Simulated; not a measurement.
# Structure of Hf₂P₂O₉

Hf₂P₂O₉ in the monoclinic space group C2/m; a = 13.688 Å, b = 6.591 Å, c = 10.073 Å and β = 131.7°. The picture shows the structure after relaxing cell and atoms with r²SCAN.

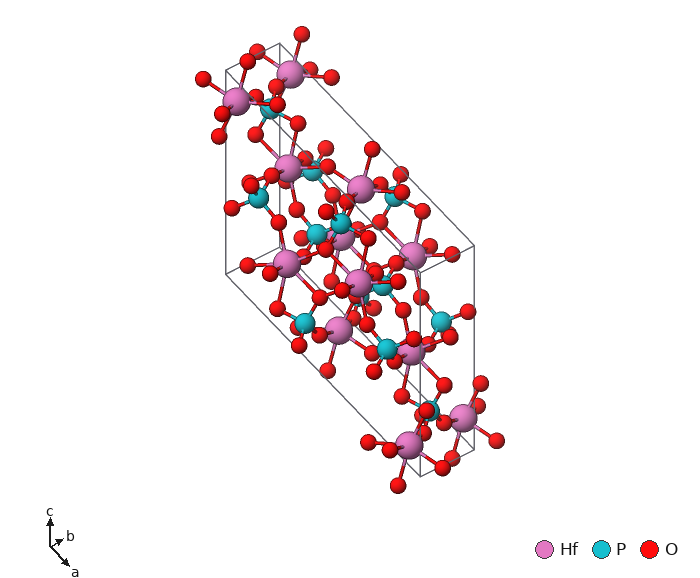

The frame is the conventional cell. Atoms beyond the cell are drawn where they complete the neighbours of those inside.

Of the 8 Hf atoms in the cell, 4 have seven O neighbours, four at 2.05–2.08 Å and three at 2.23–2.32 Å, at the corners of a distorted pentagonal bipyramid. The other 4 have six O neighbours, 2.00–2.14 Å away. Around each P lie four O, at the corners of a distorted tetrahedron, 1.51–1.56 Å away. No two PO₄ tetrahedra have an atom in common. Taken together, the bonds run through the whole crystal in three dimensions.

The conventional cell holds 4 formula units in 678.7 Å³, which makes a density of 5.51 g/cm³. The structure is taken as given: this run doesn't tell whether it is the form that the compound takes at room conditions.

Measured cost: 6.6 min on 4 threads of Arm Neoverse V1, shared host (cell relaxation, r2SCAN, Hf2P2O9, 26 atoms, k-mesh 5×5×4, cutoff 500 eV).
